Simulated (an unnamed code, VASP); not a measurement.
## Cross-check of TiNi between VASP and the unnamed code

Wanted: the spread between two codes on one cell, functional and k mesh. The cell comes out of the VASP series on this material, whose earlier steps may have relaxed, scaled or displaced it; both programs get it as it stands.

Calculated with the unnamed code; plane waves, with VASP 6.6.1 beside it; relaxation of cell and atoms at PBEsol.

## (1) Starting point

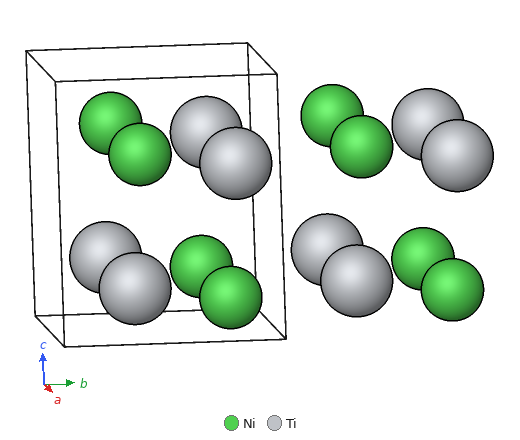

Start, viewed slightly off an axis; nickel green, titanium light grey. 2×2×1 cells are drawn.

Structure file:

```xyz
4
Lattice="2.8991 0.0000 -0.0801 0.0000 3.9748 0.0000 -0.7749 0.0000 4.6209" Properties=species:S:1:pos:R:3 pbc="T T T"
Ni    0.0359    2.9811    0.7874
Ni    2.0883    0.9937    3.7535
Ti    1.5355    0.9937    1.2619
Ti    0.5886    2.9811    3.2789
```

## (2) VASP: relaxation of cell and atoms, PBEsol

The relaxed volume is the usual yardstick between codes: its relative difference is about their pressure difference at one cell divided by the bulk modulus.

Lines of VASP's logs that name or quote its potential files are left out.

INCAR reads:

```
SYSTEM = TiNi
PREC = Accurate
ENCUT = 450
EDIFF = 1E-06
NELM = 100
ISMEAR = 1
SIGMA = 0.15
LREAL = .FALSE.
ALGO = Normal
GGA = PS
NBANDS = 33
ISPIN = 2
MAGMOM = 1 1 1 1
LASPH = .TRUE.
LMAXMIX = 4
LORBIT = 11
LWAVE = .FALSE.
LCHARG = .FALSE.
KPAR = 8
IBRION = 2
NSW = 50
ISIF = 3
EDIFFG = -0.006
```

POSCAR reads:

```
TiNi
1.0
    2.8990934613      0.0000000000     -0.0801006420
    0.0000000000      3.9747632690      0.0000000000
   -0.7749389975      0.0000000000      4.6209231842
Ni Ti
2 2
Direct
    0.0581895434      0.7500000000      0.1713989747
    0.9418104566      0.2500000000      0.8286010253
    0.6054571560      0.2500000000      0.2835743646
    0.3945428440      0.7500000000      0.7164256354
```

KPOINTS reads:

```
Automatic mesh
0
Gamma
12 10 8
0 0 0
```

PAW data sets: Ni and Ti_sv (PBE family, release 64).

On the command line:

```bash
$ mpirun -np 8 vasp_std
```

Numbers of over 12 decimals in the logs are rounded to 6 here.

The log of the run:

```text
[banner, memory and clock lines left out]
running    8 mpi-ranks, on    1 nodes
 distrk:  each k-point on    1 cores,    8 groups
 distr:  one band on    1 cores,    1 groups

 POSCAR found type information on POSCAR NiTi
 POSCAR found :  2 types and       4 ions
|                                                                             |
|           W    W    AA    RRRRR   N    N  II  N    N   GGGG   !!!           |
|           W    W   A  A   R    R  NN   N  II  NN   N  G    G  !!!           |
|           W    W  A    A  R    R  N N  N  II  N N  N  G       !!!           |
|           W WW W  AAAAAA  RRRRR   N  N N  II  N  N N  G  GGG   !            |
|           WW  WW  A    A  R   R   N   NN  II  N   NN  G    G                |
|           W    W  A    A  R    R  N    N  II  N    N   GGGG   !!!           |
|                                                                             |
|     For optimal performance we recommend to set                             |
|       NCORE = 2 up to number-of-cores-per-socket                            |
|     NCORE specifies how many cores store one orbital (NPAR=cpu/NCORE).      |
|     This setting can greatly improve the performance of VASP for DFT.       |
|     The default, NCORE=1 might be grossly inefficient on modern             |
|     multi-core architectures or massively parallel machines. Do your        |
|     Unfortunately you need to use the default for GW and RPA                |
|     calculations (for HF NCORE is supported but not extensively tested      |
|     yet).                                                                   |
|                                                                             |

|                                                                             |
|               ----> ADVICE to this user running VASP <----                  |
|                                                                             |
|     You enforced a specific xc type in the INCAR file but a different       |
|     [... a line on the potential file left out ...]
|     I HOPE YOU KNOW WHAT YOU ARE DOING!                                     |
|                                                                             |

 LDA part: xc-table for (Slater+PW92), standard interpolation
 POSCAR, INCAR and KPOINTS ok, starting setup
 FFT: planning ... GRIDC
 FFT: planning ... GRID_SOFT
 FFT: planning ... GRID
 WAVECAR not read
 entering main loop
       N       E                     dE             d eps       ncg     rms          rms(c)
DAV:   1     0.416762061632E+03    0.41676E+03   -0.18955E+04 39840   0.163E+03
DAV:   2     0.129295682047E+02   -0.40383E+03   -0.38914E+03 40039   0.426E+02
DAV:   3    -0.315463397408E+02   -0.44476E+02   -0.43039E+02 61530   0.137E+02
DAV:   4    -0.350975842599E+02   -0.35512E+01   -0.35086E+01 53758   0.325E+01
DAV:   5    -0.352543775539E+02   -0.15679E+00   -0.15676E+00 52188   0.602E+00    0.233E+01
DAV:   6    -0.331355229580E+02    0.21189E+01   -0.37043E+01 45248   0.725E+01    0.152E+01
DAV:   7    -0.332304780780E+02   -0.94955E-01   -0.26061E+01 55266   0.569E+01    0.214E+01
DAV:   8    -0.306356193425E+02    0.25949E+01   -0.90004E+00 53192   0.378E+01    0.314E+00
DAV:   9    -0.305851407675E+02    0.50479E-01   -0.54798E-01 56012   0.789E+00    0.176E+00
DAV:  10    -0.305912428726E+02   -0.61021E-02   -0.81687E-02 48001   0.186E+00    0.139E+00
DAV:  11    -0.305898843373E+02    0.13585E-02   -0.20765E-02 56401   0.163E+00    0.430E-01
DAV:  12    -0.305888951020E+02    0.98924E-03   -0.18827E-03 46936   0.400E-01    0.290E-01
DAV:  13    -0.305881106705E+02    0.78443E-03   -0.14220E-03 51716   0.341E-01    0.111E-01
DAV:  14    -0.305879590992E+02    0.15157E-03   -0.26796E-04 55720   0.147E-01    0.291E-02
DAV:  15    -0.305879563730E+02    0.27263E-05   -0.31689E-05 42970   0.421E-02    0.116E-02
DAV:  16    -0.305879560219E+02    0.35106E-06   -0.14747E-06 30784   0.111E-02
   1 F= -.30587956E+02 E0= -.30589285E+02  d E =-.305880E+02  mag=     0.0001
 curvature:   0.00 expect dE= 0.000E+00 dE for cont linesearch  0.000E+00
 trial: gam= 0.00000 g(F)=  0.238E-05 g(S)=  0.336E-03 ort = 0.000E+00 (trialstep = 0.100E+01)
 search vector abs. value=  0.339E-03
 bond charge predicted
       N       E                     dE             d eps       ncg     rms          rms(c)
DAV:   1    -0.305963637793E+02   -0.84074E-02   -0.13941E-01 54035   0.409E+00    0.871E-01
DAV:   2    -0.306126652982E+02   -0.16302E-01   -0.13730E-01 49663   0.457E+00    0.162E+00
DAV:   3    -0.305882476354E+02    0.24418E-01   -0.76060E-02 54313   0.366E+00    0.281E-01
DAV:   4    -0.305876763953E+02    0.57124E-03   -0.31731E-03 62512   0.453E-01    0.869E-02
DAV:   5    -0.305877040830E+02   -0.27688E-04   -0.25941E-04 64112   0.787E-02    0.581E-02
DAV:   6    -0.305877573883E+02   -0.53305E-04   -0.15099E-04 63078   0.537E-02    0.229E-02
DAV:   7    -0.305877643317E+02   -0.69433E-05   -0.14630E-05 48761   0.257E-02    0.737E-03
DAV:   8    -0.305877650873E+02   -0.75561E-06   -0.20431E-06 36545   0.103E-02
   2 F= -.30587765E+02 E0= -.30589080E+02  d E =0.190935E-03  mag=    -0.0000
 trial-energy change:    0.000191  1 .order    0.000095   -0.000339    0.000530
 step:   0.2624(harm=  0.3900)  dis= 0.00006  next Energy=   -30.587999 (dE=-0.427E-04)
 bond charge predicted
       N       E                     dE             d eps       ncg     rms          rms(c)
DAV:   1    -0.305926403596E+02   -0.48760E-02   -0.76057E-02 54100   0.303E+00    0.638E-01
DAV:   2    -0.306014875437E+02   -0.88472E-02   -0.73418E-02 49540   0.332E+00    0.123E+00
DAV:   3    -0.305883070720E+02    0.13180E-01   -0.42688E-02 54497   0.273E+00    0.219E-01
DAV:   4    -0.305879461668E+02    0.36091E-03   -0.17167E-03 62667   0.346E-01    0.729E-02
DAV:   5    -0.305879458331E+02    0.33372E-06   -0.14588E-04 65271   0.622E-02    0.431E-02
DAV:   6    -0.305879692110E+02   -0.23378E-04   -0.71947E-05 61662   0.345E-02    0.213E-02
DAV:   7    -0.305879715552E+02   -0.23442E-05   -0.89266E-06 54854   0.213E-02    0.574E-03
DAV:   8    -0.305879714833E+02    0.71883E-07   -0.13471E-06 30288   0.898E-03
   3 F= -.30587971E+02 E0= -.30589296E+02  d E =-.154614E-04  mag=     0.0000
 curvature:  -0.19 expect dE=-0.547E-05 dE for cont linesearch -0.445E-06
 trial: gam= 0.17055 g(F)=  0.385E-05 g(S)=  0.255E-04 ort =-0.284E-04 (trialstep = 0.852E+00)
 search vector abs. value=  0.295E-04
 reached required accuracy - stopping structural energy minimisation
```

OUTCAR, selected parts (step 2):

```text
ion  position               nearest neighbor table
   1  0.058  0.750  0.171-   3 2.49   3 2.49   4 2.51   3 2.53   3 2.53   2 2.54   2 2.54   4 2.55
                             4 2.58
   2  0.942  0.250  0.829-   4 2.49   4 2.49   3 2.51   4 2.53   4 2.53   1 2.54   1 2.54   3 2.55
                             3 2.58
   3  0.605  0.250  0.284-   1 2.49   1 2.49   2 2.51   1 2.53   1 2.53   2 2.55   2 2.58
   4  0.395  0.750  0.716-   2 2.49   2 2.49   1 2.51   2 2.53   2 2.53   1 2.55   1 2.58

  LATTYP: Found a simple monoclinic cell.
 ALAT       =     2.9001998225
 B/A-ratio  =     1.3705135895
 C/A-ratio  =     1.6155618240
 COS(beta)  =    -0.1925681167

 Subroutine GETGRP returns: Found  4 space group operations
 (whereof  2 operations were pure point group operations)

The static configuration has the point symmetry S_2 .
 The point group associated with its full space group is C_2h.

 Found    300 irreducible k-points:

   k-points           NKPTS =    300   k-points in BZ     NKDIM =    300   number of bands    NBANDS=     33

   dimension x,y,z NGX =    20 NGY =   28 NGZ =   32
   dimension x,y,z NGXF=    40 NGYF=   56 NGZF=   64

   ENCUT  =  450.0 eV  33.07 Ry    5.75 a.u.   5.02  6.88  8.10*2*pi/ulx,y,z

   NELECT =      44.0000    total number of electrons

 k-points in reciprocal lattice and weights: Automatic mesh
   0.00000000  0.00000000  0.00000000       0.001
   0.08333333  0.00000000  0.00000000       0.002
   0.16666667  0.00000000  0.00000000       0.002
   0.25000000  0.00000000  0.00000000       0.002
   0.33333333  0.00000000  0.00000000       0.002
   0.41666667  0.00000000  0.00000000       0.002
   0.50000000  0.00000000  0.00000000       0.001
   0.00000000  0.10000000  0.00000000       0.002
   0.08333333  0.10000000  0.00000000       0.004
[...]
0.41666667  0.50000000  0.50000000       0.002
   0.50000000  0.50000000  0.50000000       0.001

 average (electrostatic) potential at core
       1 -82.0243       2 -82.0243       3 -71.3176       4 -71.3176

 E-fermi :   9.4627

 spin component 1
 k-point     1 :       0.0000    0.0000    0.0000
  band No.  band energies     occupation
    ...
     17       7.3587      1.00000
     18       7.7227      1.00000
     19       7.8256      1.00000
     20       7.8381      1.00000
     21       9.0046      1.00007
     22       9.6911     -0.02663
     23       9.8811     -0.00029
     24       9.9516     -0.00002
     25      11.1063     -0.00000
     26      11.3987     -0.00000
    ...

 k-point     2 :       0.0833    0.0000    0.0000
  band No.  band energies     occupation
    ...
     17       7.3362      1.00000
     18       7.6739      1.00000
     19       7.8061      1.00000
     20       7.8675      1.00000
     21       8.9269      1.00000
     22       9.7026     -0.02307
     23       9.8512     -0.00077
     24      10.0325     -0.00000
     25      10.5494     -0.00000
     26      11.3313     -0.00000
    ...

 k-point     3 :       0.1667    0.0000    0.0000
  band No.  band energies     occupation
    ...
     17       7.2771      1.00000
     18       7.5770      1.00000
     19       7.7445      1.00000
     20       7.9623      1.00000
     21       8.7614      1.00000
     22       9.5024      0.28458
     23       9.7313     -0.01480
     24      10.1085     -0.00000
     25      10.3077     -0.00000
     26      11.2087     -0.00000
    ...

 k-point     4 :       0.2500    0.0000    0.0000
  band No.  band energies     occupation
    ...
     18       7.5459      1.00000
     19       7.6411      1.00000
     20       8.1243      1.00000
     21       8.6222      1.00000
     22       8.8707      1.00000
     23       9.7454     -0.01138
     24      10.0643     -0.00000
     25      10.7608     -0.00000
     26      11.0691     -0.00000
     27      11.1067     -0.00000
    ...

 k-point     5 :       0.3333    0.0000    0.0000
  band No.  band energies     occupation
    ...
     18       7.5175      1.00000
     19       7.6642      1.00000
     20       8.2793      1.00000
     21       8.3694      1.00000
     22       8.6045      1.00000
     23       9.6457     -0.03545
     24      10.0416     -0.00000
     25      10.9291     -0.00000
     26      10.9315     -0.00000
     27      11.2838     -0.00000
    ...

 k-point     6 :       0.4167    0.0000    0.0000
  band No.  band energies     occupation
    ...
     19       7.9483      1.00000
     20       8.0727      1.00000
     21       8.3032      1.00000
     22       8.7761      1.00000
     23       9.3746      0.91428
     24      10.0060     -0.00000
     25      10.7265     -0.00000
     26      10.9082     -0.00000
     27      11.1552     -0.00000
     28      12.1857     -0.00000
    ...

  Total        0.0226459      0.0012360      0.0218437      0.0000000      0.0000000     -0.0236838
  in kB        0.6851710      0.0373968      0.6608973      0.0000000      0.0000000     -0.7165739
  external PRESSURE =       0.4611550 kB  Pullay stress =       0.0000000 kB

  energy-cutoff  :      450.00
  volume of cell :       52.95
      direct lattice vectors                 reciprocal lattice vectors
     2.898353807  0.000000000 -0.080327543     0.346635378  0.000000000  0.058161478
     0.000000000  3.973372245  0.000000000     0.000000000  0.251675388  0.000000000
    -0.775136237  0.000000000  4.619718286     0.006027287  0.000000000  0.217474726

 POSITION                                       TOTAL-FORCE (eV/Angst)
 -----------------------------------------------------------------------------------
      0.03581      2.98003      0.78720         0.001369     -0.000000      0.005418
      2.08740      0.99334      3.75219        -0.001369     -0.000000     -0.005418
      1.53503      0.99334      1.26140         0.001368     -0.000000      0.002599
      0.58818      2.98003      3.27799        -0.001368      0.000000     -0.002599
 -----------------------------------------------------------------------------------
    total drift:                                0.000000      0.000000     -0.000000

  FREE ENERGIE OF THE ION-ELECTRON SYSTEM (eV)
  ---------------------------------------------------
  free  energy   TOTEN  =       -30.5879714833 eV

  energy  without entropy=      -30.5919463660  energy(sigma->0) =      -30.58929644

 reached required accuracy - stopping structural energy minimisation

 total charge
# of ion       s       p       d       tot
------------------------------------------
    1        0.611   0.547   8.321   9.479
    2        0.611   0.547   8.321   9.479
    3        2.242   6.168   1.879  10.289
    4        2.242   6.168   1.879  10.289
--------------------------------------------------
tot          5.707  13.431  20.399  39.537

 magnetization (x)
# of ion       s       p       d       tot
------------------------------------------
    1       -0.000   0.000   0.000   0.000
    2       -0.000   0.000   0.000   0.000
    3        0.000  -0.000   0.000   0.000
    4        0.000  -0.000   0.000   0.000
--------------------------------------------------
tot          0.000   0.000   0.000   0.000

[... 4 further parts left out ...]
```

(Part 1 of 2 ends here.)

[Lines on the potential files, build, host, timing and source positions are cut from VASP's logs without a mark.]

[Logs are printed without paths, hosts, clocks, repeated set-up lines and the standing remarks that a program may print on its own settings, such as how far it seeks lower states.]

[Hosts, paths, dates, database ids (printed as entryN), source tags and the programs' standing remarks are cut or masked in the printed files.]
